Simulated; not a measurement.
# V_O (site 1) (+2) in a 48-atom cell of ZrO2 (P2_1/c)

One charge state (+2) of a vacancy in ZrO2 (P2_1/c), run in a cell of 48 host atoms with 1 O taken out.

Calculated with an electronic-structure code; plane-wave PAW DFT, r2SCAN; relaxation and single points of a defect supercell at fixed charge in a uniform background.

**1. Starting point**

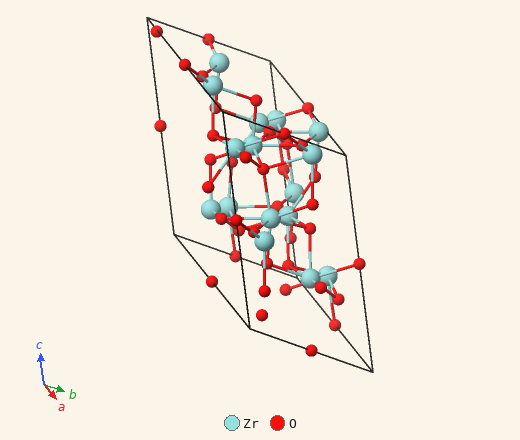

Start, viewed slightly off an axis; zirconium light teal, oxygen red. Bonds to atoms that aren't drawn are left out. Some periodic images of atoms are drawn too.

The cell holds 47 atoms: 16 Zr and 31 O. Its edges and angles: a = 9.552 Å, b = 8.562 Å, c = 9.552 Å, α = 110.9°, β = 113.6°, γ = 108.1°. It derives from ZrO2 (space group P2_1/c). Nearest the centre at fractional (0.382, 0.536, 0.397): Zr2 at 2.15 Å, Zr11 at 2.17 Å, Zr13 at 2.26 Å, Zr6 at 2.27 Å, O21 at 2.55 Å, O29 at 2.59 Å, O25 at 2.67 Å, O28 at 2.67 Å. The cell carries charge +2.

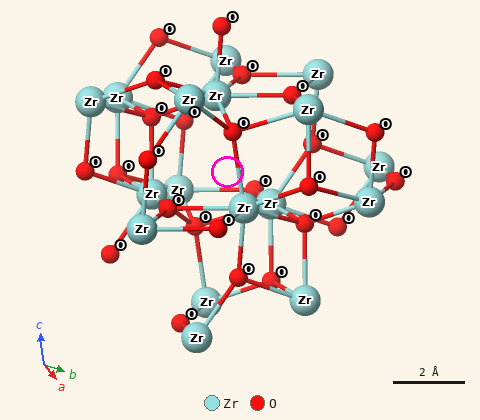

The atoms within 5 Å of the centre. A ring marks the centre wherever it is empty.

The host's dielectric constants go in as inputs: principal values (4.99, 5.46, 5.48) for the electrons alone, principal values (17.55, 22.75, 24.92) with the ions, computed on the host (DFPT, PBEsol, on the r2SCAN cell), and a cell off the functional's own equilibrium shifts the ionic part.

The cell's shortest repeat is 8.6 Å.

**2. Geometry, r2SCAN**

Each atom starts 0.05 Å or so off its site in a random direction. Forces are taken at one point at (¼, ¼, ¼). The cell holds 2 electrons fewer than the neutral one, with a uniform background that keeps it neutral on the whole.

File qp2.relax/input.yaml:

```yaml
crystal:
  lattice:
    - [-6.0240142, 5.22701853, 5.25565336]
    - [4.28047292, -5.22701853, 5.2591817]
    - [6.0240142, 5.22701853, -5.25565336]
  atoms:
    - { symbol: Zr, position: [0.37406424, 0.25704826, 0.84087228] }
    - { symbol: Zr, position: [0.37406424, 0.75704826, 0.34087228] }
    - { symbol: Zr, position: [0.87406424, 0.25704826, 0.34087228] }
    - { symbol: Zr, position: [0.87406424, 0.75704826, 0.84087228] }
    - { symbol: Zr, position: [0.41617598, 0.00704826, 0.13298402] }
    - { symbol: Zr, position: [0.41617598, 0.50704826, 0.63298402] }
    - { symbol: Zr, position: [0.91617598, 0.00704826, 0.63298402] }
    - { symbol: Zr, position: [0.91617598, 0.50704826, 0.13298402] }
    - { symbol: Zr, position: [0.08382402, 0.49295174, 0.86701598] }
    - { symbol: Zr, position: [0.08382402, 0.99295174, 0.36701598] }
    - { symbol: Zr, position: [0.58382402, 0.49295174, 0.36701598] }
    - { symbol: Zr, position: [0.58382402, 0.99295174, 0.86701598] }
    - { symbol: Zr, position: [0.12593576, 0.24295174, 0.15912772] }
    - { symbol: Zr, position: [0.12593576, 0.74295174, 0.65912772] }
    - { symbol: Zr, position: [0.62593576, 0.24295174, 0.65912772] }
    - { symbol: Zr, position: [0.62593576, 0.74295174, 0.15912772] }
    - { symbol: O, position: [0.00516793, 0.45661479, 0.61775793] }
    - { symbol: O, position: [0.00516793, 0.95661479, 0.11775793] }
    - { symbol: O, position: [0.50516793, 0.45661479, 0.11775793] }
    - { symbol: O, position: [0.50516793, 0.95661479, 0.61775793] }
    - { symbol: O, position: [0.33885686, 0.20661479, 0.20144686] }
    - { symbol: O, position: [0.33885686, 0.70661479, 0.70144686] }
    - { symbol: O, position: [0.83885686, 0.20661479, 0.70144686] }
    - { symbol: O, position: [0.83885686, 0.70661479, 0.20144686] }
    - { symbol: O, position: [0.13973257, 0.28624497, 0.40388444] }
    - { symbol: O, position: [0.13973257, 0.78624497, 0.90388444] }
    - { symbol: O, position: [0.63973257, 0.28624497, 0.90388444] }
    - { symbol: O, position: [0.63973257, 0.78624497, 0.40388444] }
    - { symbol: O, position: [0.11763947, 0.46375503, 0.1034876] }
    - { symbol: O, position: [0.11763947, 0.96375503, 0.6034876] }
    - { symbol: O, position: [0.61763947, 0.46375503, 0.6034876] }
    - { symbol: O, position: [0.61763947, 0.96375503, 0.1034876] }
    - { symbol: O, position: [0.38236053, 0.03624497, 0.8965124] }
    - { symbol: O, position: [0.38236053, 0.53624497, 0.3965124] }
    - { symbol: O, position: [0.88236053, 0.03624497, 0.3965124] }
    - { symbol: O, position: [0.88236053, 0.53624497, 0.8965124] }
    - { symbol: O, position: [0.36026743, 0.21375503, 0.59611556] }
    - { symbol: O, position: [0.36026743, 0.71375503, 0.09611556] }
    - { symbol: O, position: [0.86026743, 0.21375503, 0.09611556] }
    - { symbol: O, position: [0.86026743, 0.71375503, 0.59611556] }
    - { symbol: O, position: [0.16114314, 0.29338521, 0.79855314] }
    - { symbol: O, position: [0.16114314, 0.79338521, 0.29855314] }
    - { symbol: O, position: [0.66114314, 0.29338521, 0.29855314] }
    - { symbol: O, position: [0.66114314, 0.79338521, 0.79855314] }
    - { symbol: O, position: [0.49483207, 0.04338521, 0.38224207] }
    - { symbol: O, position: [0.49483207, 0.54338521, 0.88224207] }
    - { symbol: O, position: [0.99483207, 0.04338521, 0.88224207] }
    - { symbol: O, position: [0.99483207, 0.54338521, 0.38224207] }
  supercell: [1, 1, 1]
  defects: [{ vacancy: 33 }]
total_charge: 2
basis:
  ecutwfc: 500
  xc_grid: 2
hamiltonian:
  xc: r2scan
  pseudopotentials: { kind: paw, paw: { folder: soft_1 } }
kpoints:
  mp_grid: { grid: [1, 1, 1], shift: [0.25, 0.25, 0.25] }
scf:
  occupations: { method: fixed }
  max_iter: 60
output:
  forces: true
  charged_corrections:
    epsilon: [[5.41, 0.0, 0.17], [0.0, 5.46, 0.0], [0.17, 0.0, 5.06]]
    static_epsilon: [[24.57, 0.0, 1.56], [0.0, 22.75, 0.0], [1.56, 0.0, 17.9]]
relax:
  f_tol: 0.02
  max_steps: 80
  random_displacement: { amplitude: 0.05, seed: 3620 }
checkpoint:
  write: "../qp2.relax.run"
  compress: false
  write_wavefunctions: true
  write_every: 100000
```

Launch:

```bash
dft run input.yaml --threads 4 --pin off --max-ram 7536MiB --backend cpu --events-out ev --progress --plain --runs-dir out
```

Numbers of over 12 decimals in the logs are rounded to 6 here.

The log of the run:

```text
[... repeated set-up lines and file paths are left out, and long positions are rounded to six places ...]
Engine: dft, aarch64-unknown-linux-gnu
Pseudopotentials: kind: paw
Pseudopotential: Zr, paw, valence charge 12, recommended cutoff 500 eV (meta_gga), soft_1/Zr.paw
Pseudopotential: O, paw, valence charge 6, recommended cutoff 500 eV (meta_gga), soft_1/O.paw
Functional definition: r2SCAN
  parameter k0 = 0.174
  parameter k1 = 0.065
  parameter a1 = 4.9479
  exchange = r2scan_x(k0 = k0, k1 = k1, a1 = a1)
  correlation = r2scan_c
Crystal: 47 atoms, lattice volume = 566.380 Å³
Basis set: ecut = 500 eV, 14407 PW (Γ), exchange–correlation on 144×128×144 points (8 copies of the dense FFT grid, shifted against one another)
Bands: 235, of which v1, the nominal top of the filled ones, is band 188 counted from 1 (187 counted from 0)
Symmetry: 1 space group operations
k-points: 1
Non-local potential: Zr, projectors of the file, l = 0: 3, l = 1: 2, l = 2: 2, l = 3: 1
Non-local potential: O, projectors of the file, l = 0: 2, l = 1: 2, l = 2: 1
PAW form: soft (Blöchl's): semilocal exchange-correlation on the pseudo side does not see the compensation charge
PAW frozen core: Zr, regenerated for the run's functional (the file was generated under x = pbe(κ = 0.804, μ = 0.219515), c = pbe(β = 0.066725))
PAW frozen core: O, regenerated for the run's functional (the file was generated under x = pbe(κ = 0.804, μ = 0.219515), c = pbe(β = 0.066725))
PAW one-centre angular grid: Zr, 590 points (default); XC on 160 Gauss nodes
PAW one-centre angular grid: O, 302 points (default); XC on 160 Gauss nodes
Initial density: superposition of atomic densities (chi_scale 0.1, normalization cell, long waves kept (reshape's long-wave potential 0.21 eV rms))
Initial wavefunctions: pseudopotential atomic-orbital guess
Functional: x = r2scan, c = r2scan; τ floored in thin density (d = 2e-4 eV/Å³)
SCF iter   1: F=—  HF=-84862.117666 eV  |F-HF|=—  |Δ(HF+E_count)|=         —  Δρ=6.75e-2  dr2=2.80e1  dr2_τ=4.35e0  ethr=3.10e-3  ⟨swp⟩=5.0  Hψ=644  notcnv=0  defer=45
preconditioner: auto → Resta (q_TF=auto, 2.548 Å⁻¹)  ε∞=3.7  [insulator: Δε(μ)=2.207 eV  Ē_g=17.758 eV  n_scr=160 (ndim 8)  ℏωp=28.9 eV  f_vac=0.000  ε∞_Penn≈3.7]
SCF iter   2: F=—  HF=-84860.486275 eV  |F-HF|=—  |Δ(HF+E_count)|=    1.63e0  Δρ=3.76e-2  dr2=5.97e0  dr2_τ=8.47e-1  ethr=3.10e-3  ⟨swp⟩=3.0  Hψ=381  notcnv=0  defer=45
SCF iter   3: F=—  HF=-84861.652697 eV  |F-HF|=—  |Δ(HF+E_count)|=    1.17e0  Δρ=1.59e-2  dr2=1.86e0  dr2_τ=1.35e-1  ethr=1.59e-3  ⟨swp⟩=3.0  Hψ=290  notcnv=0  defer=45
SCF iter   4: F=—  HF=-84861.588604 eV  |F-HF|=—  |Δ(HF+E_count)|=   6.41e-2  Δρ=4.54e-3  dr2=1.01e-1  dr2_τ=1.11e-2  ethr=4.96e-4  ⟨swp⟩=3.0  Hψ=376  notcnv=0  defer=45
SCF iter   5: F=—  HF=-84861.599409 eV  |F-HF|=—  |Δ(HF+E_count)|=   1.08e-2  Δρ=2.53e-3  dr2=3.21e-2  dr2_τ=3.55e-3  ethr=2.69e-5  ⟨swp⟩=3.0  Hψ=320  notcnv=0  defer=45
SCF iter   6: F=—  HF=-84861.599915 eV  |F-HF|=—  |Δ(HF+E_count)|=   5.06e-4  Δρ=5.44e-4  dr2=1.81e-3  dr2_τ=1.92e-4  ethr=8.53e-6  ⟨swp⟩=3.0  Hψ=298  notcnv=0  defer=45
SCF iter   7: F=—  HF=-84861.600552 eV  |F-HF|=—  |Δ(HF+E_count)|=   6.37e-4  Δρ=3.18e-4  dr2=4.78e-4  dr2_τ=6.15e-5  ethr=4.82e-7  ⟨swp⟩=2.0  Hψ=409  notcnv=0  defer=45
SCF iter   8: F=—  HF=-84861.600550 eV  |F-HF|=—  |Δ(HF+E_count)|=   1.98e-6  Δρ=8.51e-5  dr2=3.33e-5  dr2_τ=4.75e-6  ethr=1.27e-7  ⟨swp⟩=2.0  Hψ=315  notcnv=0  defer=45
SCF iter   9: F=-84861.600565 eV  HF=-84861.600563 eV  |F-HF|=1.32e-6  |Δ(HF+E_count)|=   1.38e-5  Δρ=2.36e-5  dr2=3.01e-6  dr2_τ=3.24e-7  ethr=2.66e-9  ⟨swp⟩=4.0  Hψ=708  notcnv=0
SCF 1 converged in 9 iterations: F = -84861.600565 eV  dr2 = 3.01e-6
  greatest PAW one-centre occupation: 1.005 electrons in one spin orbital (limit 2), on the Zr atom at site 7 (counted from 0), in its partial waves of l = 0
relax step   1: F+E_penalty+E_count = -84861.60056465 eV  Δ(F+E_penalty+E_count) = +0.000e0 eV  max|allowed force component| = 3.622e0 eV/Å  Δτ_max = 0.0000 Å  (9 SCF iters, dr2 threshold 1.00e-5 eV, accepted)
[... the SCF cycles and remarks between the steps are left out from here to the last step ...]
relax step   2: F+E_penalty+E_count = -84864.89320338 eV  Δ(F+E_penalty+E_count) = -3.293e0 eV  max|allowed force component| = 9.270e-1 eV/Å  Δτ_max = 0.1947 Å  (7 SCF iters, dr2 threshold 1.00e-4 eV, accepted)
relax step   3: F+E_penalty+E_count = -84865.34114124 eV  Δ(F+E_penalty+E_count) = -4.479e-1 eV  max|allowed force component| = 2.233e-1 eV/Å  Δτ_max = 0.2000 Å  (7 SCF iters, dr2 threshold 5.37e-5 eV, accepted)
relax step   4: F+E_penalty+E_count = -84865.35945759 eV  Δ(F+E_penalty+E_count) = -1.832e-2 eV  max|allowed force component| = 5.093e-2 eV/Å  Δτ_max = 0.0319 Å  (6 SCF iters, dr2 threshold 3.12e-6 eV, accepted)
SCF iter   1: F=—  HF=-84865.356522 eV  |F-HF|=—  |Δ(HF+E_count)|=         —  Δρ=6.02e-4  dr2=1.58e-3  dr2_τ=2.71e-2  ethr=4.53e-6  ⟨swp⟩=5.0  Hψ=513  notcnv=0  defer=45
SCF iter   2: F=—  HF=-84865.360418 eV  |F-HF|=—  |Δ(HF+E_count)|=   3.90e-3  Δρ=3.21e-4  dr2=4.18e-4  dr2_τ=3.90e-5  ethr=4.20e-7  ⟨swp⟩=2.0  Hψ=441  notcnv=0  defer=45
SCF iter   3: F=—  HF=-84865.360374 eV  |F-HF|=—  |Δ(HF+E_count)|=   4.37e-5  Δρ=1.42e-4  dr2=8.27e-5  dr2_τ=1.50e-5  ethr=1.11e-7  ⟨swp⟩=2.0  Hψ=315  notcnv=0  defer=41
SCF iter   4: F=—  HF=-84865.360553 eV  |F-HF|=—  |Δ(HF+E_count)|=   1.79e-4  Δρ=4.36e-5  dr2=5.40e-6  dr2_τ=1.15e-6  ethr=2.20e-8  ⟨swp⟩=2.0  Hψ=315  notcnv=0  defer=41
SCF iter   5: F=—  HF=-84865.360557 eV  |F-HF|=—  |Δ(HF+E_count)|=   3.84e-6  Δρ=1.66e-5  dr2=9.29e-7  dr2_τ=9.49e-8  ethr=1.44e-9  ⟨swp⟩=2.0  Hψ=317  notcnv=0  defer=41
SCF iter   6: F=-84865.360557 eV  HF=-84865.360557 eV  |F-HF|=1.04e-8  |Δ(HF+E_count)|=   6.44e-7  Δρ=4.21e-6  dr2=7.97e-8  dr2_τ=8.16e-9  ethr=2.66e-11  ⟨swp⟩=3.0  Hψ=930  notcnv=0
SCF 5 converged in 6 iterations: F = -84865.360557 eV  dr2 = 7.97e-8
relax step   5: F+E_penalty+E_count = -84865.36055738 eV  Δ(F+E_penalty+E_count) = -1.100e-3 eV  max|allowed force component| = 9.848e-3 eV/Å  Δτ_max = 0.0096 Å  (6 SCF iters, accepted)
NSCF: frozen V_eff on 1 k-points
the band table was solved once a step of the walk had ended and its energy, with any forces and stress, was formed, with the checks that follow a solve (1070 applications of the Hamiltonian). They found nothing against the state; [...]
iter 1 solved again at ethr=2.12e-11 eV; its pass at ethr=3.10e-3 eV (dr2=7.96e-8 eV) is discarded
SCF iter   1: F=—  HF=-84865.360557 eV  |F-HF|=—  |Δ(HF+E_count)|=         —  Δρ=4.21e-6  dr2=7.98e-8  dr2_τ=8.17e-9  ethr=2.12e-11  ⟨swp⟩=1.0  Hψ=655  notcnv=0
SCF iter   2: F=-84865.360557 eV  HF=-84865.360557 eV  |F-HF|=1.15e-8  |Δ(HF+E_count)|=   8.21e-9  Δρ=1.86e-6  dr2=1.68e-8  dr2_τ=2.29e-9  ethr=2.12e-11  ⟨swp⟩=4.0  Hψ=672  notcnv=0
SCF 6 converged in 2 iterations: F = -84865.360557 eV  dr2 = 1.68e-8
NSCF: frozen V_eff on 1 k-points
the band table was solved once a step of the walk had ended and its energy, with any forces and stress, was formed, with the checks that follow a solve (746 applications of the Hamiltonian). They found nothing against the state; [...]
SCF converged after 2 iterations
Free energy (F): -84865.360557 eV
Harris-Foulkes:  -84865.360557 eV  (|F-HF|=1.15e-8)
Internal energy: -84865.360557 eV  (E = F + TS)
E sigma→0 (E₀):  -84865.360557 eV
Fermi energy:    9.599292 eV
--- Per-component energies (eV) ---
  E_band       = -1905.302061
  E_kinetic    = 10312.700406
  E_local      = -20260.661012  (includes V_loc(G=0)·N_el)
  E_nonlocal   = 2742.041032
  E_hartree    = 7118.861957
  E_xc         = -4601.454911
  E_vxc        = -6425.697084  (∫ρ·V_xc dr)
  E_paw        = -52790.619773  (= ΣΔE_a)
  E_vpaw       = -2904.417975  (= ΣTr[D̂ρ^β])
  E_aug_tail   = 0.008242  (compensation charges beyond the density's cutoff)
  E_vtau       = 393.001069  (kinetic-family band-sum trace: ∫τ·v_τ [+ j·A + Jᵃ·Aᵃ] dr)
  E_ewald      = -27382.610455
  E_core_change = -3.626044  (= ΣΔE_core)
  E_smearing   = -0.000000  (= −TS)
  E_closure    = 0.000000  (closes the sum)
  E_deformation_potential = 39.912359  (in the stress; not in F)
  Σ components = -84865.360557   (vs F -84865.360557, Δ=0.00e0)
--- Forces (eV/Å), atoms counted from 1 ---
  atom   1  Zr    -0.00106038     0.00241883     0.00202761
  atom   2  Zr     0.00027628     0.00598937    -0.00575067
  [... 3 atoms left out ...]
  atom   6  Zr    -0.00161412     0.00145042     0.00231092
  [... 4 atoms left out ...]
  atom  11  Zr     0.00275303    -0.00831502    -0.00012900
  [... 1 atom left out ...]
  atom  13  Zr    -0.00018861    -0.00188149    -0.00326926
  [... 6 atoms left out ...]
  atom  20  O     -0.00136615    -0.00018038     0.00148735
  atom  21  O      0.00321227    -0.00126737    -0.00062376
  [... 3 atoms left out ...]
  atom  25  O     -0.00190418     0.00048861     0.00068861
  [... 2 atoms left out ...]
  atom  28  O     -0.00033987     0.00378783     0.00313881
  atom  29  O     -0.00297283     0.00135397    -0.00196637
  [... 1 atom left out ...]
  atom  31  O     -0.00338361     0.00275666    -0.00027919
  [... 16 atoms left out ...]
  max |Σ_I F_I| component: 1.07e-3 eV/Å
--- Charged-cell corrections in eV (Makov–Payne, q = +2.000 e, ε = [[24.570, 0.000, 1.560], [0.000, 22.750, 0.000], [1.560, 0.000, 17.900]]) ---
  F (periodic)     = -84865.360557  (uncorrected; the corrections below are reported, never added to it)
  E_corr1          = +0.465127  (monopole, q²α_M/2ε̄L, of the cell on which ε is isotropic)
  F Makov-Payne    = -84864.895430  (F + E_corr1; no measured alignment; for a localised charge, not one spread in a band: unchecked)
  no potential alignment in this run, which stands beside a crystal: run the host's input off dft write-host-input, and read the two finished runs by dft place-levels (neither reads a slab, a wire or a sheet, whose cell leaves a vacuum)
--- Band table (eV) ---
  k-point 0: bands = ["-39.3111", "-39.1207", "-39.1130", "-39.0962", [... 227 left out ...] "16.9763", "17.0657", "17.1606", "17.2650"]
--- Relaxed structure (5 steps of the walk, 5 accepted, 0 SCFs on fresh bases) ---
  F+E_penalty+E_count = -84865.36055738 eV   max|allowed force component| = 9.848e-3 eV/Å
  atoms:
    - { symbol: Zr, position: [0.373297, 0.252376, 0.841057] }
    - { symbol: Zr, position: [0.377907, 0.782369, 0.339706] }
    [... 3 atoms left out ...]
    - { symbol: Zr, position: [0.419443, 0.507891, 0.649620] }
    [... 4 atoms left out ...]
    - { symbol: Zr, position: [0.600403, 0.485860, 0.361618] }
    [... 1 atom left out ...]
    - { symbol: Zr, position: [0.105651, 0.218966, 0.138154] }
    [... 6 atoms left out ...]
    - { symbol: O, position: [0.506633, 0.957405, 0.614549] }
    - { symbol: O, position: [0.346912, 0.239125, 0.221410] }
    [... 3 atoms left out ...]
    - { symbol: O, position: [0.148822, 0.294444, 0.401481] }
    [... 2 atoms left out ...]
    - { symbol: O, position: [0.625850, 0.774156, 0.403635] }
    - { symbol: O, position: [0.152220, 0.479723, 0.145273] }
    [... 1 atom left out ...]
    - { symbol: O, position: [0.613090, 0.465753, 0.599797] }
    [... 16 atoms left out ...]
```

The job ended after 69 s (4 threads of Arm Neoverse V1, shared host; peak memory 1.4 GiB).

Step by step:

```csv
step,energy less that of the first step (eV),largest force component (eV/Å)
1,0.0000,3.6219
2,-3.2926,0.9270
3,-3.7406,0.2233
4,-3.7589,0.0509
5,-3.7600,0.0098
```

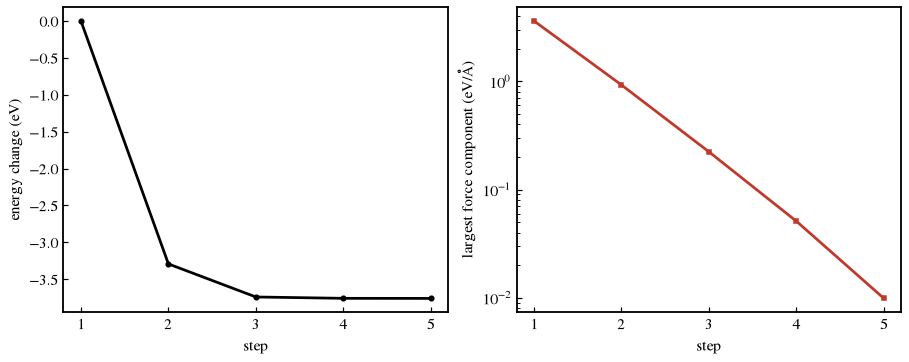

Energy and largest force along the relaxation.

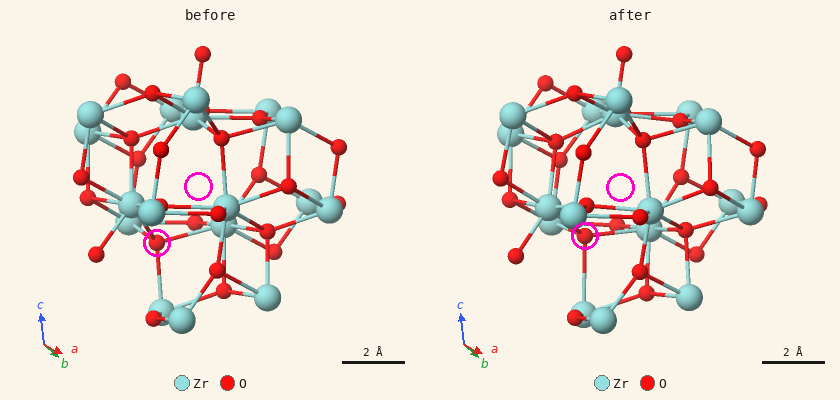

Before and after: the atoms that start within 5 Å of the centre. O29, which moves most, is ringed if it is among them. A ring with no atom in it marks the empty centre.

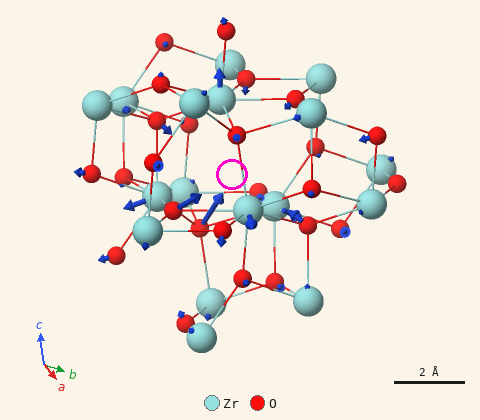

Displacements in the relaxation from the typed sites near the centre, exaggerated, the mean shift taken out; the longest in the cell stands for 0.34 Å. A ring marks the centre wherever it is empty.

The atoms that moved most (Å, from the sites as typed, ahead of the random displacement, the mean shift of all atoms taken out):

```
atom      dx      dy      dz  length
 O29   0.118   0.317   0.041   0.341
 O21   0.217  -0.022   0.104   0.242
 Zr2   0.084  -0.117   0.155   0.212
Zr11  -0.157   0.097   0.073   0.198
Zr13  -0.101  -0.089  -0.127   0.185
 Zr6   0.090   0.101  -0.071   0.153
 O28   0.037  -0.009  -0.140   0.145
 O44   0.053  -0.093   0.044   0.115
```

The largest force component ends at 0.0098 eV/Å, within the tolerance of 0.02 eV/Å. The energy fell by 3.76 eV, counted from the randomly displaced start.

Neighbours of the ideal centre at the end:

| atom | distance (Å) |
| --- | --- |
| O29 | 2.259 |
| O21 | 2.314 |
| Zr2 | 2.364 |
| Zr11 | 2.377 |
| Zr6 | 2.411 |
| Zr13 | 2.443 |
| O28 | 2.527 |
| O25 | 2.558 |

(Part 1 of 2 ends here.)

[Logs are printed without paths, hosts, clocks, repeated set-up lines and the standing remarks that a program may print on its own settings, such as how far it seeks lower states.]

[Hosts, paths, dates, database ids (printed as entryN), source tags and the programs' standing remarks are cut or masked in the printed files.]

[A defect's name tells the site on which it was built; relaxed atoms can leave that site.]

[For some hosts the program warned that the k-mesh of the response run may be too coarse for force constants and the static dielectric constant; such warnings are not shown here.]
